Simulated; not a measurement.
# La on the Th site in ThSiO₄: how the atoms around it move

La on the Th site in ThSiO₄, a crystal with space group I4₁/amd: neutral, in a supercell of 48 atoms whose total spin moment was set to 1 μB. The atoms were relaxed with PBEsol.

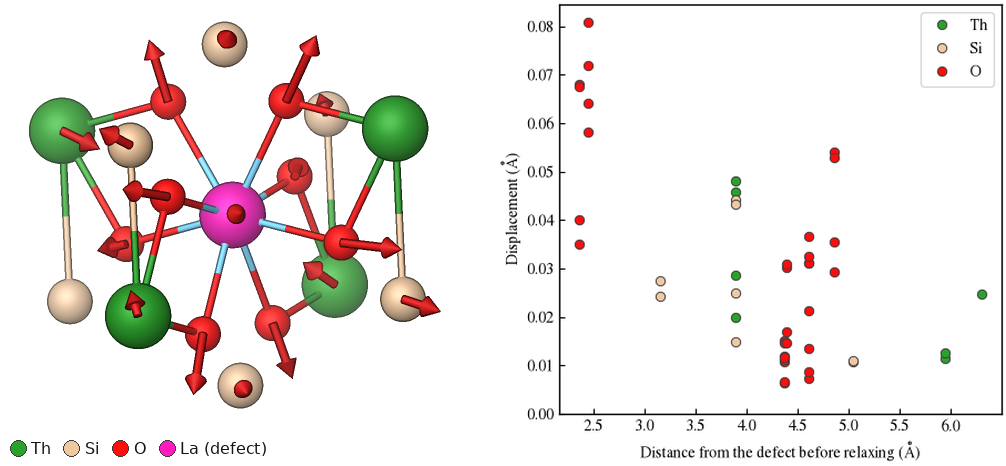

Left: the surroundings of the defect before relaxing, with arrows 19 times as long as the displacements. Right: how far each other atom moves.

The nearest neighbours of the La atom are eight O. Their distance from it grows from 2.41 to 2.46 Å on average. The largest displacement of another atom is 0.08 Å; beyond 4.8 Å, half the shortest distance between a defect and its periodic image, no atom moves by more than 0.06 Å.

Measured cost: 44 s on 4 threads of Arm Neoverse V1, shared host (relaxation of atoms, PBEsol, spin-polarised, LaTh7Si8O32, 48 atoms, k-mesh 1×1×1, cutoff 420 eV).
